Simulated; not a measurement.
# Density of states of HgS

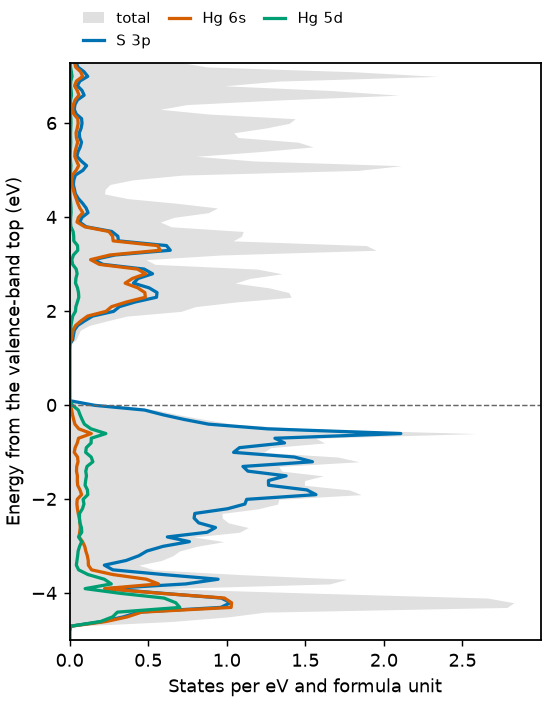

HgS (space group P3₂21, No. 154), a = 4.145 Å and c = 9.496 Å. Calculated with the LDA functional (a plane-wave cutoff of 420 eV and 6 × 6 × 4 k-points); the density of states was taken on 12 × 12 × 6 k-points. Zero is the top of the valence band. Much of the empty weight without a curve is what the projection leaves unassigned; the run counts them as Hg 6p, though other empty shells have a part in them.

The uppermost 1 eV of the filled states is mostly S 3p (84 %). The gap is 1.3 eV wide.

LDA as a rule gives too small a gap. Spin–orbit coupling is left out; it splits the Hg 5d level in two, over 1 eV apart.

The run (SCF, bands and DOS, LDA, HgS, 6 atoms, k-mesh 6×6×4, cutoff 420 eV, dense mesh 12×12×6) took 61 s on 2 threads of Arm Neoverse V2, shared host.
